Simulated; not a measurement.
# Do the potentials matter for GW? SrTiO3 (I4/mcm) at Γ

Wanted: the error that frozen cores and pseudisation leave in GW for SrTiO3 (I4/mcm).

Main program and level: unnamed code; G0W0 on PBE, plane waves, several kinds of atomic data.

## (1) Set-up

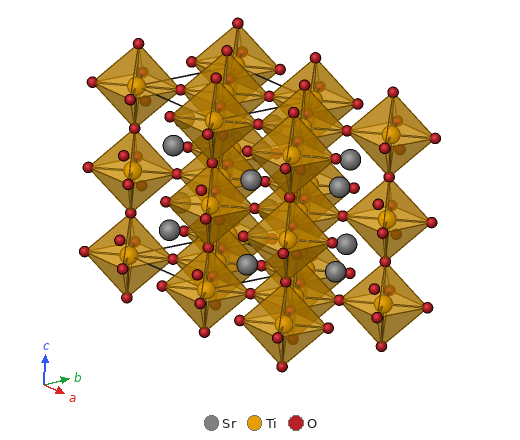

The cell as given, slightly off an axis (strontium grey, titanium orange, oxygen red). 2×1×1 cells are drawn. This picture shows the conventional cell, with its axes. Some periodic images of atoms are drawn too.

The cell and positions come from the Crystallography Open Database and are kept as given unless a step says otherwise.

## (2) PAW set soft_1 data

G0W0 replaces the xc potential by the self-energy, built once from these orbitals. Only a window of levels is corrected, while the sums run over the empty bands that the input names. This step takes PAW set soft_1 files.

This step: G0W0 on PBE, plane waves, PAW; PAW set soft_1.

Input file input.yaml:

```yaml
crystal:
  lattice:
    - [-2.7555, 2.7555, 3.898]
    - [2.7555, -2.7555, 3.898]
    - [2.7555, 2.7555, -3.898]
  atoms:
    - { symbol: Sr, position: [0.75, 0.25, 0.5] }
    - { symbol: Sr, position: [0.25, 0.75, 0.5] }
    - { symbol: Ti, position: [0.0, 0.0, 0.0] }
    - { symbol: Ti, position: [0.5, 0.5, 0.0] }
    - { symbol: O, position: [0.25, 0.25, 0.0] }
    - { symbol: O, position: [0.75, 0.75, 0.0] }
    - { symbol: O, position: [0.7451, 0.2451, 0.9902] }
    - { symbol: O, position: [0.2451, 0.2549, 0.5] }
    - { symbol: O, position: [0.2549, 0.7549, 0.0098] }
    - { symbol: O, position: [0.7549, 0.7451, 0.5] }
kpoints:
  mp_grid: { grid: [2, 2, 2] }
hamiltonian:
  xc: pbe
  pseudopotentials: { kind: paw, paw: { folder: soft_1 } }
scf:
  occupations: { method: fixed }
gw:
  n_empty_bands: 493
  ecut_chi: 150.0
  qp_bands: [v6, c3]
  qp_kpoints: [[0, 0, 0]]
  screening: { model: contour_deformation }
```

The run is started by

```bash
> dft run input.yaml --threads 2 --pin off --max-ram 73728MiB --backend cuda --events-out ev --progress --plain --runs-dir out --devices 1 --max-vram 13GiB
```

Numbers of over 12 decimals in the logs are rounded to 6 here.

The program printed:

```text
GPUs: using 1 of 1 available (devices: 1).
Engine: dft, x86_64-unknown-linux-gnu
Pseudopotentials: kind: paw
Pseudopotential: Sr, paw, valence charge 10, recommended cutoff 420 eV (normal), soft_1/Sr.paw
Pseudopotential: Ti, paw, valence charge 12, recommended cutoff 420 eV (normal), soft_1/Ti.paw
Pseudopotential: O, paw, valence charge 6, recommended cutoff 420 eV (normal), soft_1/O.paw
Functional definition: PBE
  parameter kappa = 0.804
  parameter beta = 0.066725
  exchange = pbe_x(kappa = kappa, mu = beta*pi^2/3)
  correlation = pbe_c(beta = beta)
device memory: the entry about to start is reckoned to put 1.9 GiB on a device that reports 34.6 GiB free (of which the cap on the GPU budget leaves the run 13.0 GiB)
GPU FFT provider: cuFFT
GPU libraries: cuBLAS 13.8.2, cuFFT 12.4.0, cuSOLVER 12.3.4
Crystal: 10 atoms, lattice volume = 118.387 Å³
Basis set: ecut = 420 eV, 2277 PW (Γ)
Bands: 50, of which v1, the nominal top of the filled ones, is band 40 counted from 1 (39 counted from 0)
Symmetry: 16 space group operations
Space group: I4/mcm (ITA 140), of the structure as read, at distance tolerance 4.9e-5 Å
k-points: 4 of 8
Non-local potential: Sr, projectors of the file, l = 0: 3, l = 1: 2, l = 2: 2
Non-local potential: Ti, projectors of the file, l = 0: 3, l = 1: 2, l = 2: 3, l = 3: 1
Non-local potential: O, projectors of the file, l = 0: 2, l = 1: 2, l = 2: 1
PAW form: soft (Blöchl's): semilocal exchange-correlation on the pseudo side does not see the compensation charge
PAW one-centre angular grid: Sr, 110 points (default); XC on 64 Gauss nodes
PAW one-centre angular grid: Ti, 590 points (default); XC on 64 Gauss nodes
PAW one-centre angular grid: O, 110 points (default); XC on 64 Gauss nodes
Initial density: superposition of atomic densities (chi_scale 0.1, normalization cell, long waves kept (reshape's long-wave potential 0.00 eV rms))
Initial wavefunctions: pseudopotential atomic-orbital guess
GPU buffer pool allocated for 64000 grid points (all kernels)
GPU transforms: local potential and band sums: pruned to the plane-wave sphere, on 40×40×40
Functional: x = pbe(κ = 0.804, μ = 0.219515), c = pbe(β = 0.066725)
SCF iter   1: F=—  HF=-15508.906080 eV  |F-HF|=—  |Δ(HF+E_count)|=         —  Δρ=5.08e-2  dr2=3.05e0  ethr=3.10e-3  ⟨swp⟩=4.8  Hψ=718  notcnv=0  defer=21
preconditioner: auto → Resta (q_TF=auto, 2.556 Å⁻¹)  ε∞=5.2  [insulator: Δε(μ)=2.242 eV  Ē_g=12.921 eV  n_scr=26 (ndim 8)  ℏωp=26.4 eV  f_vac=0.000  ε∞_Penn≈5.2]
SCF iter   2: F=—  HF=-15508.627743 eV  |F-HF|=—  |Δ(HF+E_count)|=   2.78e-1  Δρ=2.84e-2  dr2=7.83e-1  ethr=3.10e-3  ⟨swp⟩=2.8  Hψ=300  notcnv=0  defer=20
SCF iter   3: F=—  HF=-15508.633465 eV  |F-HF|=—  |Δ(HF+E_count)|=   5.72e-3  Δρ=1.63e-2  dr2=3.21e-1  ethr=9.79e-4  ⟨swp⟩=2.2  Hψ=366  notcnv=0  defer=20
SCF iter   4: F=—  HF=-15508.609692 eV  |F-HF|=—  |Δ(HF+E_count)|=   2.38e-2  Δρ=5.05e-3  dr2=1.98e-2  ethr=4.01e-4  ⟨swp⟩=2.8  Hψ=338  notcnv=0  defer=29
SCF iter   5: F=—  HF=-15508.618892 eV  |F-HF|=—  |Δ(HF+E_count)|=   9.20e-3  Δρ=1.25e-3  dr2=1.44e-3  ethr=2.47e-5  ⟨swp⟩=2.2  Hψ=351  notcnv=0  defer=27
SCF iter   6: F=—  HF=-15508.619898 eV  |F-HF|=—  |Δ(HF+E_count)|=   1.01e-3  Δρ=2.44e-4  dr2=6.13e-5  ethr=1.80e-6  ⟨swp⟩=2.0  Hψ=320  notcnv=0  defer=30
SCF iter   7: F=—  HF=-15508.620016 eV  |F-HF|=—  |Δ(HF+E_count)|=   1.19e-4  Δρ=9.79e-5  dr2=1.26e-5  ethr=7.66e-8  ⟨swp⟩=2.0  Hψ=340  notcnv=0  defer=15
SCF iter   8: F=—  HF=-15508.620018 eV  |F-HF|=—  |Δ(HF+E_count)|=   2.02e-6  Δρ=7.27e-5  dr2=5.04e-6  ethr=1.58e-8  ⟨swp⟩=2.0  Hψ=306  notcnv=0  defer=13
SCF iter   9: F=—  HF=-15508.620018 eV  |F-HF|=—  |Δ(HF+E_count)|=   7.33e-7  Δρ=1.63e-5  dr2=3.05e-7  ethr=6.30e-9  ⟨swp⟩=2.0  Hψ=301  notcnv=0  defer=13
SCF iter  10: F=-15508.620018 eV  HF=-15508.620018 eV  |F-HF|=8.80e-10  |Δ(HF+E_count)|=   8.85e-9  Δρ=2.21e-6  dr2=4.29e-9  ethr=1.25e-10  ⟨swp⟩=13.8  Hψ=846  notcnv=0
SCF 1 converged in 10 iterations: F = -15508.620018 eV  dr2 = 4.29e-9
[...]
device memory: the entry about to start is reckoned to put 2.3 GiB on a device that reports 34.6 GiB free (of which the cap on the GPU budget leaves the run 13.0 GiB)
NSCF: frozen V_eff on 4 k-points
[...]
device memory: the entry about to start is reckoned to put 3.3 GiB on a device that reports 33.3 GiB free (of which the cap on the GPU budget leaves the run 13.0 GiB)
NSCF: frozen V_eff on 4 k-points
G₀W₀ screening: q 1/4
[... further progress lines ...]
device memory: the entry about to start is reckoned to put 0.8 GiB on a device that reports 36.8 GiB free (of which the cap on the GPU budget leaves the run 13.0 GiB)
NSCF: frozen V_eff on 1 k-points
device memory: the entry about to start is reckoned to put 0.8 GiB on a device that reports 36.8 GiB free (of which the cap on the GPU budget leaves the run 13.0 GiB)
NSCF: frozen V_eff on 1 k-points
device memory: the entry about to start is reckoned to put 0.8 GiB on a device that reports 36.8 GiB free (of which the cap on the GPU budget leaves the run 13.0 GiB)
NSCF: frozen V_eff on 1 k-points
SCF converged after 10 iterations
Free energy (F): -15508.620018 eV
Harris-Foulkes:  -15508.620018 eV  (|F-HF|=8.80e-10)
Internal energy: -15508.620018 eV  (E = F + TS)
E sigma→0 (E₀):  -15508.620018 eV
Fermi energy:    10.107260 eV
--- Per-component energies (eV) ---
  E_band       = -403.943867
  E_kinetic    = 2046.864146
  E_local      = -4896.820905  (includes V_loc(G=0)·N_el)
  E_nonlocal   = 894.393110
  E_hartree    = 1699.333944
  E_xc         = -1021.526910
  E_vxc        = -1162.350059  (∫ρ·V_xc dr)
  E_paw        = -8436.404318  (= ΣΔE_a)
  E_vpaw       = -684.701704  (= ΣTr[D̂ρ^β])
  E_aug_tail   = 0.004553  (compensation charges beyond the density's cutoff)
  E_ewald      = -5794.463639
  E_smearing   = -0.000000  (= −TS)
  E_closure    = -0.000000  (closes the sum)
  Σ components = -15508.620018   (vs F -15508.620018, Δ=0.00e0)
--- Band table (eV) ---
  k-point 0: bands = [... 36 lower, 9.7692, 10.1012, 10.1073, 10.1073, 11.9011, 11.9011, 11.9017, 14.3546, ... 6 higher]
  k-point 1: bands = [... 36 lower, 8.5446, 9.3871, 9.3874, 10.0203, 12.0645, 13.8478, 13.8485, 13.8525, ... 6 higher]
  k-point 2: bands = [... 36 lower, 9.1966, 9.1966, 9.4835, 9.4835, 13.4056, 13.4056, 13.4601, 13.4601, ... 6 higher]
  k-point 3: bands = [... 36 lower, 8.5401, 9.3894, 9.3894, 10.0194, 12.0660, 13.8306, 13.8306, 13.8750, ... 6 higher]
--- G₀W₀: contour deformation, 7 samples at zero and on the imaginary axis and 0 off it, 8 q-points, 493 empty bands' worth ---
  eigenvalues of the whole cell's RPA ε∞ on this k-mesh (on a slab, of 1 + 4πα/V) = 8.5758, 8.5801, 8.5801; static W/v taken at q = 0 is 0.116568
  bands read: the sum over 533 bands ends inside a degenerate multiplet in 1 slot, whose members it reads at an even weight; the widest, k=2: bands 533 to 534 (counted from 1) at 1/2 each
    ik  band        ε_KS         Σx   Σc(E_QP)       V_xc       Z   E_QP_lin       E_QP  E_QP is
     0    35      9.7691   -26.5869     4.6948   -21.5316  0.7190     9.4057     9.4087  root
     0    36      9.7692   -26.5855     4.6950   -21.5299  0.7190     9.4057     9.4087  root
     0    37      9.7692   -26.5855     4.6950   -21.5299  0.7190     9.4057     9.4087  root
     0    38     10.1012   -26.2316     4.8701   -21.0054  0.7110     9.7422     9.7452  root
     0    39     10.1073   -26.2429     4.8685   -21.0196  0.7110     9.7494     9.7524  root
     0    40     10.1073   -26.2429     4.8685   -21.0196  0.7110     9.7494     9.7524  root
     0    41     11.9011   -12.4308    -6.7926   -20.3240  0.7301    13.0335    13.0017  root
     0    42     11.9011   -12.4308    -6.7926   -20.3240  0.7301    13.0335    13.0017  root
     0    43     11.9017   -12.4249    -6.7983   -20.3250  0.7301    13.0354    13.0034  root
```

It took 6.1 s on 1 × NVIDIA H100 80GB HBM3 (shared by 6 runs) with 2 threads of AMD EPYC 7R13 (Zen 3), shared host; peak memory 1.2 GiB; 5.8 s of CPU time.

This step gave:

| Quantity | Value |
| --- | --- |
| bands summed | 533 |
| RPA ε∞ on this mesh (eigenvalues) | 8.576, 8.580, 8.580 |
| plane waves in the screening matrix | 531 |
| q-points in the mesh | 8 |
| least direct G0W0 gap on the computed points | 3.249 eV |

## (3) Hard PAW data

This step: G0W0 on PBE, plane waves, PAW.

input.yaml, as its differences from that of step 2:

```diff
@@ -20,3 +20,3 @@
   xc: pbe
-  pseudopotentials: { kind: paw, paw: { folder: soft_1 } }
+  pseudopotentials: { kind: paw, source: dft }
 scf:
```

The program printed:

```text
GPUs: using 1 of 1 available (devices: 1).
[...]
GPU FFT provider: cuFFT
GPU libraries: cuBLAS 13.8.2, cuFFT 12.4.0, cuSOLVER 12.3.4
Crystal: 10 atoms, lattice volume = 118.387 Å³
Basis set: ecut = 930 eV, 7631 PW (Γ)
Bands: 50, of which v1, the nominal top of the filled ones, is band 40 counted from 1 (39 counted from 0)
[... 1 set-up line left out ...]
[...]
k-points: 4 of 8
[...]
GPU buffer pool allocated for 262144 grid points (all kernels)
[...]
SCF iter   1: F=—  HF=-15513.908332 eV  |F-HF|=—  |Δ(HF+E_count)|=         —  Δρ=9.13e-2  dr2=1.43e1  ethr=3.10e-3  ⟨swp⟩=5.0  Hψ=671  notcnv=0  defer=20
[...]
SCF iter  10: F=-15509.844008 eV  HF=-15509.844008 eV  |F-HF|=5.54e-9  |Δ(HF+E_count)|=   3.41e-7  Δρ=4.80e-6  dr2=2.29e-8  ethr=1.25e-10  ⟨swp⟩=9.2  Hψ=892  notcnv=0
SCF 1 converged in 10 iterations: F = -15509.844008 eV  dr2 = 2.29e-8
[...]
NSCF: frozen V_eff on 4 k-points
[...]
G₀W₀ screening: q 1/4
[... further progress lines ...]
[...]
SCF converged after 10 iterations
Free energy (F): -15509.844008 eV
[...]
Internal energy: -15509.844008 eV  (E = F + TS)
E sigma→0 (E₀):  -15509.844008 eV
Fermi energy:    10.122949 eV
[...]
--- Band table (eV) ---
  k-point 0: bands = [... 36 lower, 9.7759, 10.1170, 10.1229, 10.1229, 11.9057, 11.9057, 11.9063, 14.3611, ... 6 higher]
  k-point 1: bands = [... 36 lower, 8.5549, 9.3951, 9.3954, 10.0368, 12.0694, 13.8593, 13.8601, 13.8643, ... 6 higher]
  k-point 2: bands = [... 36 lower, 9.2090, 9.2090, 9.4961, 9.4961, 13.4148, 13.4148, 13.4697, 13.4697, ... 6 higher]
  k-point 3: bands = [... 36 lower, 8.5504, 9.3974, 9.3974, 10.0359, 12.0710, 13.8422, 13.8422, 13.8868, ... 6 higher]
[...]
0    35      9.7758   -26.5776     4.6640   -21.5206  0.7187     9.3793     9.3828  root
     0    36      9.7759   -26.5763     4.6644   -21.5189  0.7187     9.3794     9.3830  root
     0    37      9.7759   -26.5763     4.6644   -21.5189  0.7187     9.3794     9.3830  root
     0    38     10.1170   -26.2305     4.8382   -21.0045  0.7109     9.7256     9.7292  root
     0    39     10.1229   -26.2419     4.8362   -21.0189  0.7109     9.7326     9.7362  root
     0    40     10.1229   -26.2419     4.8362   -21.0189  0.7109     9.7326     9.7362  root
     0    41     11.9057   -12.4185    -6.8097   -20.3072  0.7302    13.0153    12.9848  root
     0    42     11.9057   -12.4185    -6.8097   -20.3072  0.7302    13.0153    12.9848  root
     0    43     11.9063   -12.4125    -6.8155   -20.3082  0.7302    13.0170    12.9865  root
```

It took 8.2 s on 1 × NVIDIA H100 80GB HBM3 (shared by 6 runs) with 2 threads; peak memory 1.6 GiB.

This step gave:

```
bands summed                                 : 533
RPA ε∞ on this mesh (eigenvalues)            : 8.594, 8.598, 8.598
plane waves in the screening matrix          : 531
q-points in the mesh                         : 8
least direct G0W0 gap on the computed points : 3.249 eV
```

## (4) Norm-conserving data

This step: G0W0 on PBE, plane waves, norm-conserving pseudopotentials.

input.yaml, as its differences from that of step 3:

```diff
@@ -20,3 +20,3 @@
   xc: pbe
-  pseudopotentials: { kind: paw, source: dft }
+  pseudopotentials: { kind: nc }
 scf:
```

The program printed:

```text
GPUs: using 1 of 1 available (devices: 1).
[...]
GPU FFT provider: cuFFT
GPU libraries: cuBLAS 13.8.2, cuFFT 12.4.0, cuSOLVER 12.3.4
Crystal: 10 atoms, lattice volume = 118.387 Å³
Basis set: ecut = 1240 eV, 11791 PW (Γ)
Bands: 50, of which v1, the nominal top of the filled ones, is band 40 counted from 1 (39 counted from 0)
[... 1 set-up line left out ...]
[...]
k-points: 4 of 8
[...]
0    38     10.1706   -26.2487     4.8462   -21.0131  0.7111     9.7775     9.7812  root
     0    39     10.1765   -26.2602     4.8445   -21.0275  0.7111     9.7848     9.7884  root
     0    40     10.1765   -26.2602     4.8445   -21.0275  0.7111     9.7848     9.7884  root
     0    41     11.9664   -12.3902    -6.7942   -20.2745  0.7306    13.0875    13.0565  root
     0    42     11.9664   -12.3902    -6.7942   -20.2745  0.7306    13.0875    13.0565  root
     0    43     11.9670   -12.3842    -6.8001   -20.2754  0.7306    13.0893    13.0582  root
[key lines of the parts left out:]
SCF converged after 9 iterations
Free energy (F): -7901.407166 eV
Fermi energy:    10.176488 eV
```

Run time: 13 s. Hardware: 1 × NVIDIA H100 80GB HBM3 (shared by 6 runs) with 2 threads; peak memory 1.9 GiB; 14 s of CPU time.

Numbers from this step:

| Quantity | Value |
| --- | --- |
| bands summed | 533 |
| RPA ε∞ on this mesh (eigenvalues) | 8.547, 8.551, 8.551 |
| plane waves in the screening matrix | 531 |
| least direct G0W0 gap on the computed points | 3.268 eV |

## (5) All-electron data

This step: G0W0 on PBE, plane waves, all-electron datasets made for the crystal.

input.yaml, as its differences from that of step 4:

```diff
@@ -20,3 +20,3 @@
   xc: pbe
-  pseudopotentials: { kind: nc }
+  pseudopotentials: { kind: all_electron }
 scf:
```

The program printed:

```text
GPUs: using 1 of 1 available (devices: 1).
[...]
GPU FFT provider: cuFFT
GPU libraries: cuBLAS 13.8.2, cuFFT 12.4.0, cuSOLVER 12.3.4
Crystal: 10 atoms, lattice volume = 118.387 Å³
Basis set: ecut = 2805 eV, 39957 PW (Γ), exchange–correlation on 192×192×192 points (8 copies of the dense FFT grid, shifted against one another)
Bands: 101, of which v1, the nominal top of the filled ones, is band 84 counted from 1 (83 counted from 0)
[...]
0    82     12.4435   -26.2275     4.8370   -21.0030  0.7110    12.0524    12.0560  root
     0    83     12.4494   -26.2388     4.8354   -21.0174  0.7110    12.0598    12.0634  root
     0    84     12.4494   -26.2388     4.8354   -21.0174  0.7110    12.0598    12.0634  root
     0    85     14.2319   -12.4178    -6.8192   -20.3115  0.7302    15.3365    15.3064  root
     0    86     14.2319   -12.4178    -6.8192   -20.3115  0.7302    15.3365    15.3064  root
     0    87     14.2325   -12.4118    -6.8252   -20.3125  0.7302    15.3381    15.3080  root
[key lines of the parts left out:]
SCF converged after 11 iterations
Free energy (F): -231811.310490 eV
Fermi energy:    12.449403 eV
```

The job ended after 24 s (1 × NVIDIA H100 80GB HBM3 (shared by 6 runs) with 2 threads; peak memory 4.8 GiB).

This step gave:

- bands summed: 577
- RPA ε∞ on this mesh (eigenvalues): 8.595, 8.600, 8.600
- plane waves in the screening matrix: 531
- least direct G0W0 gap on the computed points: 3.243 eV

## (6) The levels at Γ

PBE levels at Γ, in eV from the top filled level at Γ, which need not be the valence top:

| band | PAW set soft_1 | hard PAW | norm-conserving | all-electron |
| --- | --- | --- | --- | --- |
| v6 | -0.338 | -0.347 | -0.350 | -0.347 |
| v5 | -0.338 | -0.347 | -0.350 | -0.347 |
| v4 | -0.338 | -0.347 | -0.350 | -0.347 |
| v3 | -0.006 | -0.006 | -0.006 | -0.006 |
| v2 | 0.000 | 0.000 | 0.000 | 0.000 |
| v1 | 0.000 | 0.000 | 0.000 | 0.000 |
| c1 | 1.794 | 1.783 | 1.790 | 1.782 |
| c2 | 1.794 | 1.783 | 1.790 | 1.782 |
| c3 | 1.794 | 1.783 | 1.790 | 1.783 |

G0W0 levels at Γ, in eV from the top filled level at Γ, which need not be the valence top:

| band | PAW set soft_1 | hard PAW | norm-conserving | all-electron |
| --- | --- | --- | --- | --- |
| v6 | -0.344 | -0.353 | -0.357 | -0.352 |
| v5 | -0.344 | -0.353 | -0.357 | -0.352 |
| v4 | -0.344 | -0.353 | -0.357 | -0.352 |
| v3 | -0.007 | -0.007 | -0.007 | -0.007 |
| v2 | 0.000 | 0.000 | 0.000 | 0.000 |
| v1 | 0.000 | 0.000 | 0.000 | 0.000 |
| c1 | 3.249 | 3.249 | 3.268 | 3.243 |
| c2 | 3.249 | 3.249 | 3.268 | 3.243 |
| c3 | 3.251 | 3.250 | 3.270 | 3.245 |

Times are wall times on 1 × NVIDIA H100 80GB HBM3 (shared by 6 runs) with 2 threads of AMD EPYC 7R13 (Zen 3), shared host, good to a factor of about two.

| data | cutoff (eV) | plane waves | electrons | time | host memory (GiB) |
| --- | --- | --- | --- | --- | --- |
| PAW set soft_1 | 420 | 2277 | 80.0 | 6.1 s | 1.2 |
| hard PAW | 930 | 7631 | 80.0 | 8.2 s | 1.6 |
| norm-conserving | 1240 | 11791 | 80.0 | 13 s | 1.9 |
| all-electron | 2805 | 39957 | 168.0 | 24 s | 4.8 |

## (7) Outcome

```json
{
 "PAW set soft_1": "direct gap at Γ 3.25 eV (start 1.79 eV)",
 "hard PAW": "direct gap at Γ 3.25 eV (start 1.78 eV)",
 "norm-conserving": "direct gap at Γ 3.27 eV (start 1.79 eV)",
 "all-electron": "direct gap at Γ 3.24 eV (start 1.78 eV)",
 "settings": "2×2×2 mesh, 493 empty bands, screening to 150 eV"
}
```

In words: Against the all-electron run, the direct G0W0 gap at Γ differs by +0.01 eV (PAW set soft_1), +0.01 eV (hard PAW) and +0.03 eV (norm-conserving), and the starting gap by +0.01, +0.0003 and +0.01 eV. The largest difference in any level is +0.03 eV, for c3 on norm-conserving data. All runs share mesh, empty bands and screening cutoff, which are modest; harder data converge more slowly in bands, so part of the differences is basis error. The many-body steps are scalar-relativistic: spin-orbit coupling is not in them.

[Paths, hosts, dates, memory and timing lines, banners, echoed tables and standing remarks are left out of the program output.]

[Logs are printed without paths, hosts, clocks, repeated set-up lines and the standing remarks that a program may print on its own settings, such as how far it seeks lower states.]

[Runs of the session that timed out or met a known fault of the program may be left out.]

[Cells called generated may have been cut or substituted from an entry of the Crystallography Open Database or the Materials Project.]

[Hosts, paths, dates, database ids (printed as entryN), source tags and the programs' standing remarks are cut or masked in the printed files.]
